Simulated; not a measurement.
# TiPd: crystal structure

TiPd in the orthorhombic space group Pmma, with a = 4.535 Å, b = 2.751 Å and c = 4.837 Å. The picture shows the structure after relaxing cell and atoms with PBEsol.

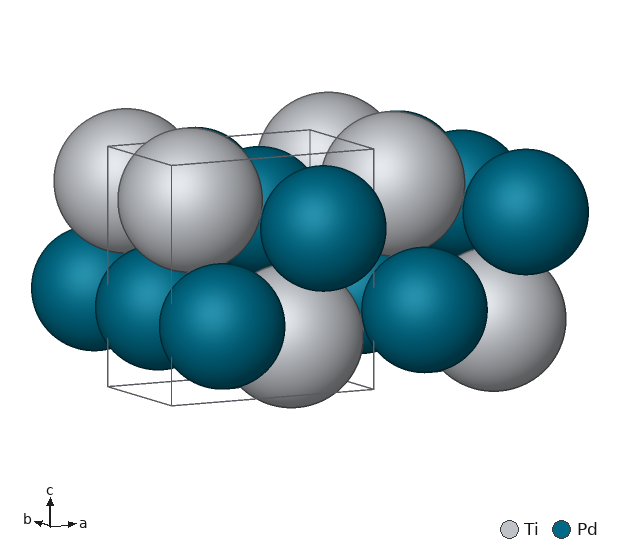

Balls are drawn so that nearest neighbours touch.

Each Ti has eight Pd and four Ti neighbours, ten at 2.71–2.84 Å and two at 2.99 Å, at the corners of a distorted anticuboctahedron. Around each Pd lie eight Ti and four Pd, at the corners of a distorted anticuboctahedron, 2.71–2.90 Å away.

The conventional cell holds 2 formula units in 60.3 Å³, which makes a density of 8.49 g/cm³.

Run time: 3.6 min on 4 threads of Arm Neoverse V1, shared host (cell relaxation, PBEsol, TiPd, 4 atoms, k-mesh 14×10×10, cutoff 420 eV).
